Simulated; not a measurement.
# Direct or indirect: HfS2 (P-3m1)

```cif
data_structure
_symmetry_space_group_name_H-M 'P-3m1'
_symmetry_Int_Tables_number 164
_cell_length_a 3.6397
_cell_length_b 3.6397
_cell_length_c 6.0556
_cell_angle_alpha 90.000
_cell_angle_beta 90.000
_cell_angle_gamma 120.000
_cell_volume 69.47
loop_
_atom_site_label
_atom_site_type_symbol
_atom_site_symmetry_multiplicity
_atom_site_Wyckoff_symbol
_atom_site_fract_x
_atom_site_fract_y
_atom_site_fract_z
_atom_site_occupancy
Hf1 Hf 1 a 0.00000 0.00000 0.00000 1
S1 S 2 d 0.33333 0.66667 0.23605 1
```

Method: PBE, independent particles, without spin-orbit coupling, line width 0.1 eV (Gaussian). The band structure gives a fundamental gap of 1.18 eV. The spectrum of vertical transitions near the edge:

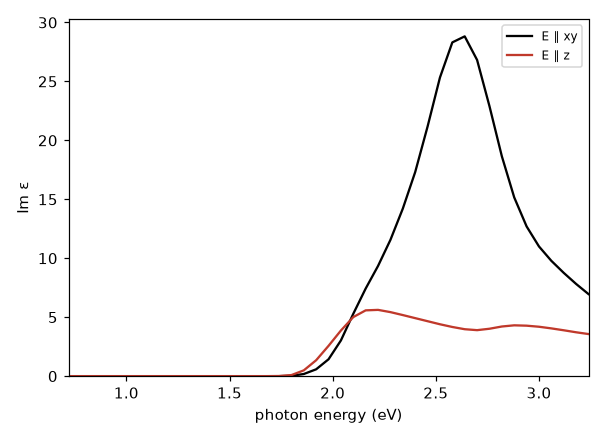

(1) Is the gap direct or indirect, and about where do vertical transitions set in?

Answers

(1) Indirect, by the band path, whose least direct gap is 1.98 eV. The curves fit this: they stay near zero above 1.18 eV and rise only from about 2.0 eV, though a forbidden direct transition would look alike. Lines are broadened by 0.1 eV, which spreads the edge, and phonons, which would give weak absorption from the fundamental gap up, are left out.

Measured cost of the runs behind these results (PBE, HfS2, 3 atoms, k-mesh 7×7×4, cutoff 420 eV), all on 4 threads of Intel Xeon Platinum 8488C (Sapphire Rapids), shared host:

| run | dense mesh | wall time |
| --- | --- | --- |
| SCF and bands | – | 3 s |
| SCF and optical response | 9×9×4 | 47 s |

[Logs are printed without paths, hosts, clocks, repeated set-up lines and the standing remarks that a program may print on its own settings, such as how far it seeks lower states.]
